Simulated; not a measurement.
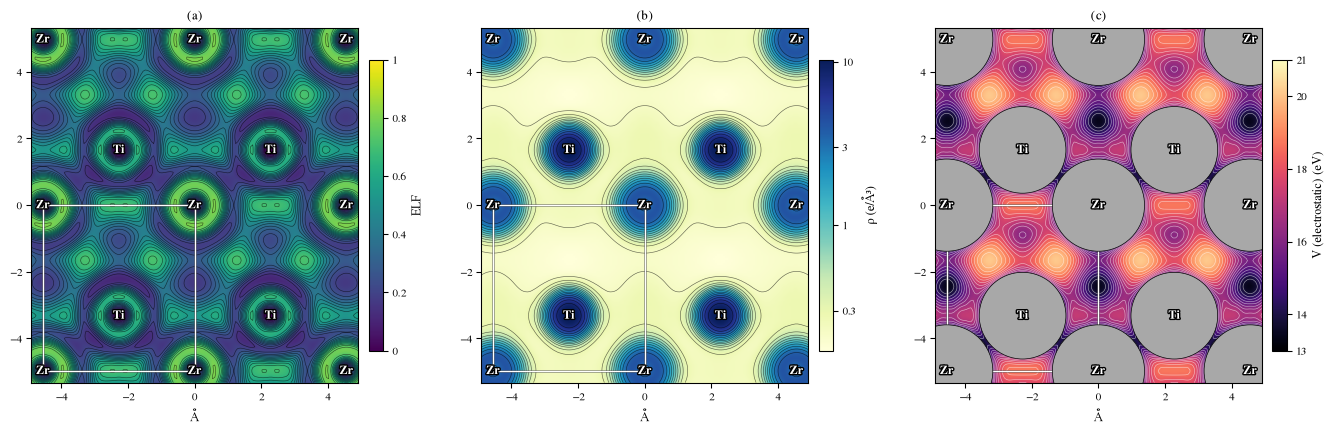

ZrTi. (a) electron localisation function; (b) valence pseudo-density; (c) electrostatic potential energy of an electron on the (110) plane of the conventional cell. Grey discs cover the atomic cores in the potential map.

Space group P-6m2; a structure from a database of computed crystals, not necessarily the ambient phase; computed pressure about 23 GPa in this cell; computed without spin polarisation.

Level of theory: DFT LDA, scalar-relativistic, plane waves, PAW.

```
CELL_PARAMETERS angstrom
2.87150 0.00000 0.00000
-1.43575 2.48679 0.00000
0.00000 0.00000 4.55180
ATOMIC_POSITIONS crystal
Zr 0.00000 0.00000 0.00000
Ti 0.33333 0.66667 0.50000
```

**What does the map show?**

- The plane passes through Zr and Ti nuclei.
- Zr–Ti (2.82 Å): ρ at the midpoint is about 0.24 e/Å³; the ELF is about 0.15 at the midpoint: no localised pair shows between them.
- Between the atoms the lowest density in this plane is 0.17 e/Å³.
- The ELF has a maximum of about 0.70 in the space between the atoms, 2.0 Å from six Ti and Zr atoms, on no atom or two-centre bond.
- The features right at Zr and Ti lie inside the PAW spheres, where the map follows smoothed inner orbitals and isn't to be read closely.
- Outside the cores the potential energy rises away from the atoms and is highest about 1.9 Å from the nearest atoms; its zero is arbitrary.

**Metal or insulator at this level of theory?**

It is metallic or semimetallic at this level of theory: no gap opens.

Timing: the LDA single point behind this (2 atoms in its input) took 31 s of wall time on one thread of Arm Neoverse N1, with a peak memory of 0.44 GiB. Command: `dft run input.yaml --threads 1 --pin off --max-ram 2048MiB --backend cpu --events-out ev --progress --plain --runs-dir out`. The host was shared, and the program was a development build.
